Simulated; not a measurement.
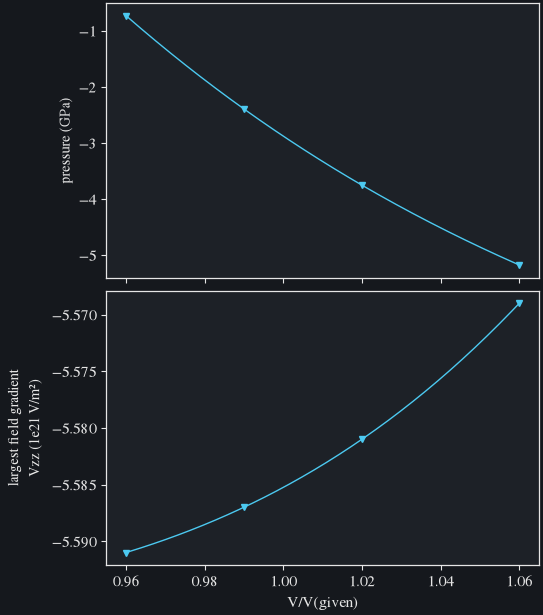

Figure. Pressure and largest field gradient Vzz against V/V(given) for AgCl, space group Cmcm (No. 63).

V(given) is 20.40 Å³/atom.

The pressure falls from −0.734 GPa at V/V(given) 0.96 to −5.179 GPa at 1.06. The largest field gradient Vzz rises from −5.591 1e21 V/m² at V/V(given) 0.96 to −5.569 1e21 V/m² at 1.06.

Computed with an electronic-structure code: periodic Kohn-Sham DFT of a crystal at fixed atoms, scaled to the stated factor times the given cell; pressure positive in compression. Level: PBEsol.

method all-electron PAW; relativity scalar; k mesh 9×9×8; occupations Fermi–Dirac; smearing width 0.03 eV; nucleus Gaussian.

Cell as given: a = 5.863 Å, b = 5.863 Å, c = 3.924 Å, α = 90.00°, β = 90.00°, γ = 142.78°; 4 atoms.

Keep in mind: field gradient without spin-orbit coupling on heavy atoms; small gap, it may come from the mesh; the volumes run don't bracket the minimum of the energy, so any equilibrium value is extrapolated; shape and atomic fractions are frozen while scaling, which makes layered, chain and framework solids too stiff.

Time and hardware: 4 timed runs behind this (inputs of 4 atoms) took 31 to 33 s of wall time each, on one thread of Arm Neoverse V1. Launch command: `dft run input.yaml --threads 1 --pin off --max-ram 6144MiB --backend cpu --events-out ev --progress --plain --runs-dir out`. The hosts were shared, and the program was a development build.
